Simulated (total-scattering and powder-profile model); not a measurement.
# CaSb₂ on a powder diffractometer, simulated

CaSb₂ in the monoclinic space group P2₁/m, a = 4.697 Å, b = 4.271 Å, c = 9.001 Å and β = 103.0° (computed by DFT). The scan is simulated, not measured: kinematic lines for neutrons of 1.5402 Å (nuclear scattering alone), an instrument's peak width, a microstrain of 0.1 %, a background and counting noise.

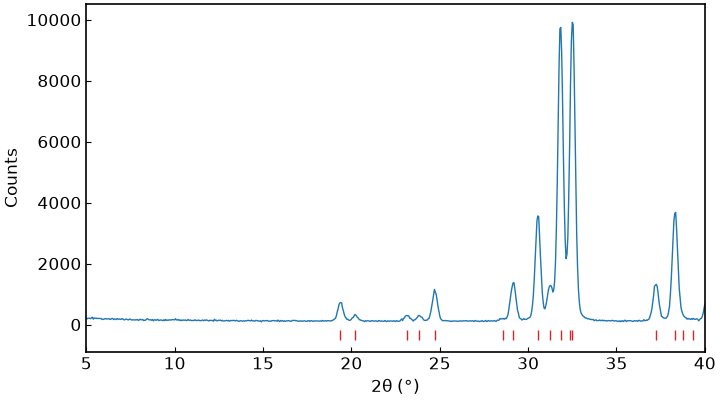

The ticks mark the lines that reach 0.4 % of the strongest; all nine that reach 3 % of the strongest form maxima of their own. The highest peak, at 32.51°, is (112̄) with d = 2.751 Å. Between the peaks the scan holds about 110 counts, which scatter by about 10 by chance, so lines under some 0.3 % of the highest peak are lost in noise.
